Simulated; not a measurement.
Run report: KZnBH4Cl2, single-point calculation

- system: KZnBH4Cl2 (P2₁/m, 18 atoms in the cell)
- method: DFT PBE+D3(BJ), scalar-relativistic, plane waves, PAW, no spin polarisation

The structure derives from a Materials Project entry.

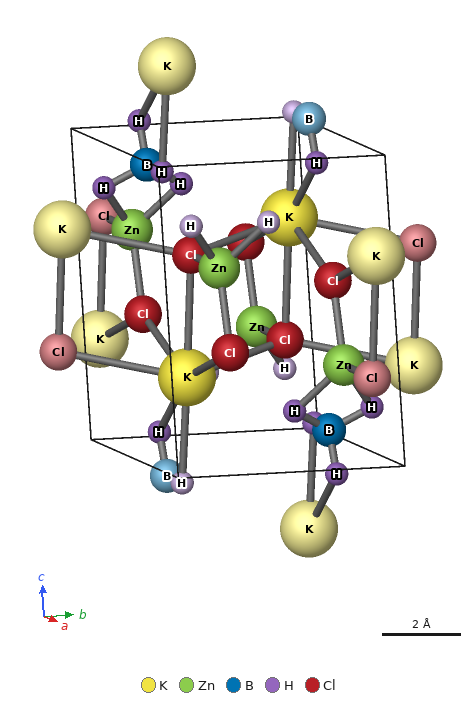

The structure as given in the input (ball-and-stick view of the cell of the calculation, seen slightly off an axis; neighbours outside the cell are drawn fainter). An atom can appear more than once, as a periodic image.

### Input
```yaml
crystal:
  lattice:
    - [6.879814, 0.0, 0.0]
    - [0.0, 6.185391, 0.0]
    - [-1.584716, 0.0, 7.888152]
  atoms:
    - { symbol: K, position: [0.508547, 0.25, 0.253775] }
    - { symbol: K, position: [0.491453, 0.75, 0.746225] }
    - { symbol: Zn, position: [0.973214, 0.25, 0.661911] }
    - { symbol: Zn, position: [0.026786, 0.75, 0.338089] }
    - { symbol: B, position: [0.196265, 0.25, 0.898263] }
    - { symbol: B, position: [0.803735, 0.75, 0.101737] }
    - { symbol: H, position: [0.371294, 0.25, 0.897662] }
    - { symbol: H, position: [0.628706, 0.75, 0.102338] }
    - { symbol: H, position: [0.131103, 0.079355, 0.822747] }
    - { symbol: H, position: [0.868897, 0.579355, 0.177253] }
    - { symbol: H, position: [0.868897, 0.920645, 0.177253] }
    - { symbol: H, position: [0.131103, 0.420645, 0.822747] }
    - { symbol: H, position: [0.140733, 0.25, 0.032512] }
    - { symbol: H, position: [0.859267, 0.75, 0.967488] }
    - { symbol: Cl, position: [0.037866, 0.25, 0.398472] }
    - { symbol: Cl, position: [0.962134, 0.75, 0.601528] }
    - { symbol: Cl, position: [0.647759, 0.25, 0.664217] }
    - { symbol: Cl, position: [0.352241, 0.75, 0.335783] }
basis:
  ecutwfc: 420
kpoints:
  mp_grid: { grid: [4, 4, 2] }
hamiltonian:
  xc: pbe
  dispersion: d3bj
scf:
  occupations: { method: gaussian, width: 0.1 }
output:
  forces: true
  stress: true
  eigenvalues: true
```

Command:
```bash
dft run input.yaml --threads 4 --pin off --max-ram 9216MiB --backend cpu --events-out ev --progress --plain --runs-dir out
```

### What the program printed
```
Engine: dft, x86_64-unknown-linux-gnu
Pseudopotentials: kind: paw
Pseudopotential: K, paw, valence charge 9, recommended cutoff 420 eV (normal), K.paw
Pseudopotential: Zn, paw, valence charge 12, recommended cutoff 420 eV (normal), Zn.paw
Pseudopotential: B, paw, valence charge 3, recommended cutoff 420 eV (normal), B.paw
Pseudopotential: H, paw, valence charge 1, recommended cutoff 420 eV (normal), H.paw
Pseudopotential: Cl, paw, valence charge 7, recommended cutoff 420 eV (normal), Cl.paw
Functional definition: PBE
  parameter kappa = 0.804
  parameter beta = 0.06672455060314922
  exchange = pbe_x(kappa = kappa, mu = beta*pi^2/3)
  correlation = pbe_c(beta = beta)
Crystal: 18 atoms, lattice volume = 335.675 Å³
Basis set: ecut = 420 eV, 6549 PW (Γ), exchange–correlation on 96×90×108 points (8 copies of the dense FFT grid, shifted against one another)
Bands: 60, of which v1, the nominal top of the filled ones, is band 42 counted from 1 (41 counted from 0)
Symmetry: 4 space group operations
Space group: P21/m (ITA 11), of the structure as read, at distance tolerance 6.9e-5 Å
k-points: 18 of 32
Non-local potential: K, projectors of the file, l = 0: 3, l = 1: 2, l = 2: 2
Non-local potential: Zn, projectors of the file, l = 0: 2, l = 1: 2, l = 2: 3, l = 3: 1
Non-local potential: B, projectors of the file, l = 0: 2, l = 1: 2, l = 2: 1
Non-local potential: H, projectors of the file, l = 0: 2, l = 1: 1
Non-local potential: Cl, projectors of the file, l = 0: 2, l = 1: 2, l = 2: 2
PAW form: soft (Blöchl's): semilocal exchange-correlation on the pseudo side does not see the compensation charge
PAW one-centre angular grid: K, 110 points (default); XC on 64 Gauss nodes
PAW one-centre angular grid: Zn, 590 points (default); XC on 64 Gauss nodes
PAW one-centre angular grid: B, 110 points (default); XC on 64 Gauss nodes
PAW one-centre angular grid: H, 110 points (default); XC on 64 Gauss nodes
PAW one-centre angular grid: Cl, 110 points (default); XC on 64 Gauss nodes
Initial density: superposition of atomic densities (neutral atoms: chi_scale 0, normalization atom), corrected by the library's trained network
Initial wavefunctions: pseudopotential atomic-orbital guess
Functional: x = pbe(κ = 0.804, μ = 0.2195149727645171), c = pbe(β = 0.06672455060314922)
SCF iter   1: F=—  HF=-14484.216644 eV  |F-HF|=—  |Δ(HF+E_count)|=         —  Δρ=1.75e-3  dr2=1.59e-2  ethr=1.77e-3  ⟨swp⟩=10.3  Hψ=5962  notcnv=0  defer=15
preconditioner: auto → Resta (q_TF=auto, 2.166 Å⁻¹)  ε∞=3.0  [insulator: Δε(μ)=4.923 eV  Ē_g=12.975 eV  σ=0.100 eV  W_gap=1.00  n_scr=56 (ndim 8)  ℏωp=18.1 eV  f_vac=0.162  D(μ)=0.00/eV (n_scr^D=0)  ε∞_Penn≈3.0]
SCF iter   2: F=—  HF=-14484.213688 eV  |F-HF|=—  |Δ(HF+E_count)|=   2.96e-3  Δρ=8.00e-4  dr2=3.55e-3  ethr=1.89e-5  ⟨swp⟩=2.7  Hψ=1939  notcnv=0  defer=17
SCF iter   3: F=—  HF=-14484.213769 eV  |F-HF|=—  |Δ(HF+E_count)|=   8.15e-5  Δρ=3.95e-4  dr2=5.11e-4  ethr=4.23e-6  ⟨swp⟩=2.0  Hψ=1356  notcnv=0
automatic band count: iteration 3 solves 51 bands in place of 60: the levels show a gap, and the empty bands left out lie too high to hold charge; the band table lists the bands solved (type scf.n_extra_bands for more)
SCF iter   4: F=—  HF=-14484.213739 eV  |F-HF|=—  |Δ(HF+E_count)|=   3.03e-5  Δρ=2.00e-4  dr2=1.31e-4  ethr=6.08e-7  ⟨swp⟩=2.0  Hψ=1394  notcnv=0
SCF iter   5: F=—  HF=-14484.213744 eV  |F-HF|=—  |Δ(HF+E_count)|=   5.10e-6  Δρ=6.95e-5  dr2=1.91e-5  ethr=1.56e-7  ⟨swp⟩=2.0  Hψ=1356  notcnv=0
SCF iter   6: F=—  HF=-14484.213760 eV  |F-HF|=—  |Δ(HF+E_count)|=   1.63e-5  Δρ=1.66e-5  dr2=1.43e-6  ethr=2.28e-8  ⟨swp⟩=2.0  Hψ=1496  notcnv=0
SCF iter   7: F=—  HF=-14484.213761 eV  |F-HF|=—  |Δ(HF+E_count)|=   1.26e-6  Δρ=4.78e-6  dr2=1.15e-7  ethr=1.70e-9  ⟨swp⟩=2.0  Hψ=1355  notcnv=0
SCF iter   8: F=-14484.213762 eV  HF=-14484.213762 eV  |F-HF|=1.23e-9  |Δ(HF+E_count)|=   9.39e-8  Δρ=1.03e-6  dr2=6.12e-9  ethr=1.19e-10  ⟨swp⟩=11.1  Hψ=3942  notcnv=0
SCF 1 converged in 8 iterations: F = -14484.213762 eV  dr2 = 6.12e-9
  greatest PAW one-centre occupation: 0.987 electrons in one spin orbital (limit 2), on the K atom at site 1 (counted from 0), in its partial waves of l = 0
```

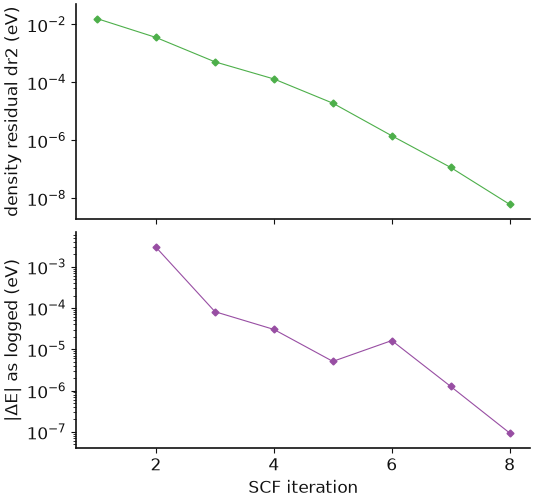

Convergence of the self-consistent field: density residual dr2 and size of the energy change against the SCF iteration. The residual falls at every step.

```
SCF converged after 8 iterations
Free energy (F): -14484.213762 eV
Harris-Foulkes:  -14484.213762 eV  (|F-HF|=1.23e-9)
Internal energy: -14484.213762 eV  (E = F + TS)
E sigma→0 (E₀):  -14484.213762 eV
Fermi energy:    2.114418 eV
--- Per-component energies (eV) ---
  E_band       = -544.599049
  E_kinetic    = 1620.661703
  E_local      = -8069.189703  (includes V_loc(G=0)·N_el)
  E_nonlocal   = 1407.763171
  E_hartree    = 3220.881295
  E_xc         = -1107.704216
  E_vxc        = -1088.186353  (∫ρ·V_xc dr)
  E_paw        = -8022.787190  (= ΣΔE_a)
  E_vpaw       = -857.401972  (= ΣTr[D̂ρ^β])
  E_aug_tail   = -0.010826  (compensation charges beyond the density's cutoff)
  E_ewald      = -3531.920741
  E_disp       = -1.907253  (pairwise vdW)
  E_smearing   = -0.000000  (= −TS)
  E_closure    = -0.000000  (closes the sum)
  Σ components = -14484.213762   (vs F -14484.213762, Δ=0.00e0)
--- Forces (eV/Å), atoms counted from 1 ---
  atom   1  K     -0.05593738    -0.00000000     0.09944490
  atom   2  K      0.05593738     0.00000000    -0.09944490
  atom   3  Zn     0.04692352    -0.00000000     0.01714980
  atom   4  Zn    -0.04692352     0.00000000    -0.01714980
  atom   5  B     -0.23050490    -0.00000000     0.01466887
  atom   6  B      0.23050490     0.00000000    -0.01466887
  atom   7  H      0.20855563     0.00000000     0.10750561
  atom   8  H     -0.20855563    -0.00000000    -0.10750561
  atom   9  H     -0.03250355     0.03448764     0.01323254
  atom  10  H      0.03250355     0.03448764    -0.01323254
  atom  11  H      0.03250355    -0.03448764    -0.01323254
  atom  12  H     -0.03250355    -0.03448764     0.01323254
  atom  13  H      0.11963022    -0.00000000    -0.09137445
  atom  14  H     -0.11963022     0.00000000     0.09137445
  atom  15  Cl     0.04248730    -0.00000000     0.10980233
  atom  16  Cl    -0.04248730     0.00000000    -0.10980233
  atom  17  Cl    -0.00319116    -0.00000000    -0.01885644
  atom  18  Cl     0.00319116     0.00000000     0.01885644
  max |Σ_I F_I| component: 4.16e-17 eV/Å
--- Stress (GPa, compression-positive) ---
       -1.057474       0.000000      -0.031264
        0.000000      -0.972954       0.000000
       -0.031266       0.000000      -0.997028
  P = ⅓ Tr σ = -1.0092 GPa (-10.092 kbar)
--- Band table (eV; the first three rows and the last of 18) ---
  k-point 0: bands = ["-28.2718", "-28.2708", "-13.4517", "-13.1822", "-13.1185", "-13.0449", "-11.7618", "-11.7582", "-11.7512", "-11.7500", "-11.7344", "-11.7221", "-7.4033", "-7.3423", "-5.2200", "-5.2168", "-5.1428", "-5.0985", "-5.0797", "-5.0111", "-4.9710", "-4.9192", "-4.8092", "-4.8067", "-3.3881", "-3.0521", "-2.9252", "-2.2800", "-2.1747", "-2.0132", "-1.6111", "-1.4853", "-1.2531", "-1.1787", "-1.1763", "-0.9863", "-0.9288", "-0.8732", "-0.7567", "-0.5199", "-0.4752", "-0.3229", "4.5494", "5.0176", "6.3151", "6.7923", "6.8930", "6.9781", "7.3492", "7.4011", "7.7203"]
  k-point 1: bands = ["-28.2714", "-28.2712", "-13.4511", "-13.1837", "-13.1196", "-13.0452", "-11.7629", "-11.7572", "-11.7547", "-11.7532", "-11.7238", "-11.7201", "-7.4627", "-7.3011", "-5.2241", "-5.2134", "-5.1504", "-5.1055", "-5.0796", "-5.0240", "-4.9714", "-4.9202", "-4.8411", "-4.7739", "-3.3377", "-2.9671", "-2.8586", "-2.1521", "-2.0649", "-2.0410", "-1.6508", "-1.6386", "-1.2364", "-1.2172", "-1.1894", "-0.9468", "-0.9376", "-0.8604", "-0.8561", "-0.7733", "-0.4981", "-0.3432", "5.0847", "5.5145", "6.0570", "6.3686", "6.7113", "6.8657", "7.4420", "7.4529", "7.5895"]
  k-point 2: bands = ["-28.2717", "-28.2710", "-13.4053", "-13.2078", "-13.1240", "-13.0793", "-11.7626", "-11.7613", "-11.7529", "-11.7469", "-11.7147", "-11.7142", "-7.3965", "-7.3557", "-5.2303", "-5.2275", "-5.1270", "-5.0981", "-5.0823", "-5.0335", "-4.9650", "-4.9293", "-4.8216", "-4.8145", "-3.4806", "-3.2560", "-2.6188", "-2.3298", "-2.1058", "-1.8110", "-1.6629", "-1.5164", "-1.3502", "-1.3207", "-1.0207", "-1.0117", "-0.8459", "-0.7906", "-0.6361", "-0.5464", "-0.4928", "-0.4810", "4.9237", "5.1677", "5.9512", "6.4557", "6.8815", "7.0879", "7.3574", "7.5870", "7.6343"]
  k-point 17: bands = ["-28.2713", "-28.2713", "-13.2776", "-13.2776", "-13.1481", "-13.1481", "-11.7519", "-11.7519", "-11.7367", "-11.7367", "-11.7114", "-11.7114", "-7.4107", "-7.4107", "-5.2438", "-5.2438", "-5.1313", "-5.1313", "-5.0864", "-5.0864", "-4.9535", "-4.9535", "-4.8237", "-4.8237", "-3.2102", "-3.2102", "-2.1625", "-2.1625", "-2.1049", "-2.1049", "-1.5749", "-1.5749", "-1.4330", "-1.4330", "-1.1609", "-1.1609", "-0.7084", "-0.7084", "-0.6487", "-0.6487", "-0.6027", "-0.6027", "5.8941", "5.8941", "6.1841", "6.1841", "6.9083", "6.9083", "7.1145", "7.1145", "7.6871"]
```

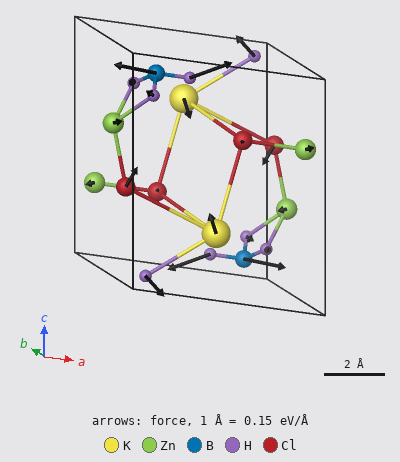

Forces on the atoms as black arrows (ball-and-stick view of the cell of the calculation, seen slightly off an axis). The largest act on H7, H8 (0.23 eV/Å); B5, B6 (0.23 eV/Å); H13, H14 (0.15 eV/Å); Cl15, Cl16 (0.12 eV/Å), among others. Atoms are counted from 1 in the order of the input and aren't labelled in the picture. The geometry is not a stationary point of this energy.

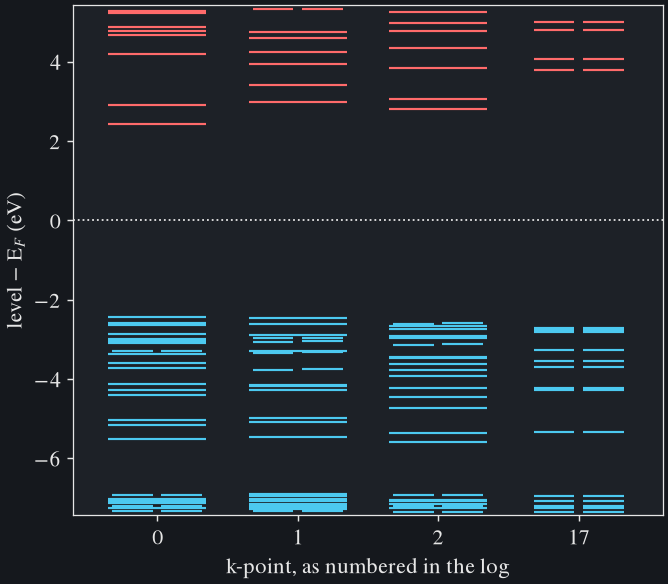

Kohn–Sham levels near the Fermi level (dotted) at the few k-points that the log prints; levels within 0.02 eV of each other stand side by side. Among these points the highest filled and lowest empty levels are 4.87 eV apart, which is the gap on the mesh.

### Summary

```json
{"quantity": "outcome", "value": "converged"}
{"quantity": "space group (tolerance 0.01 Å)", "value": "P2₁/m (11)"}
{"quantity": "electrons treated", "value": "84"}
{"quantity": "free energy", "value": "−14484.2138 eV"}
{"quantity": "Fermi energy", "value": "2.114 eV"}
{"quantity": "gap on the k-point mesh", "value": "4.87 eV"}
{"quantity": "pressure", "value": "−1.01 GPa"}
{"quantity": "largest force (length of the vector)", "value": "0.235 eV/Å"}
{"quantity": "hardware", "value": "4 threads of Intel Xeon @ 2.50GHz (Skylake/Cascade Lake), 189 GiB of memory available, shared host"}
{"quantity": "wall time", "value": "18 s (CPU time 55 s)"}
{"quantity": "peak memory", "value": "0.96 GiB"}
```
